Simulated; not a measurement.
# Vibrational modes of RaF₂

RaF₂ (space group Fm3̄m, No. 225); a = 6.368 Å. The arrows show how the atoms move in two of the vibrations at the zone centre; half a period later all arrows turn round. Modes computed with PBEsol by linear response (a plane-wave cutoff of 540 eV and 8 × 8 × 8 k-points).

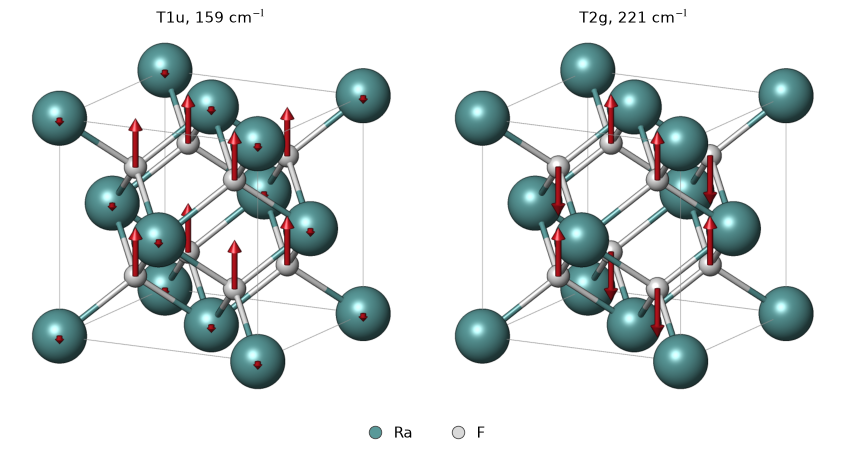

- The T1u mode at 159 cm⁻¹ is threefold, so the motion can also point elsewhere; in it F has 86 % of the kinetic energy.
- The T2g mode at 221 cm⁻¹ is threefold, so the motion can also point elsewhere; in it only F atoms move.

Run time: 7.2 s on 4 threads of Intel Xeon Platinum 8581C at 2.10GHz (Emerald Rapids), shared host (DFPT phonons, PBEsol, RaF2, 3 atoms, k-mesh 8×8×8, cutoff 540 eV).
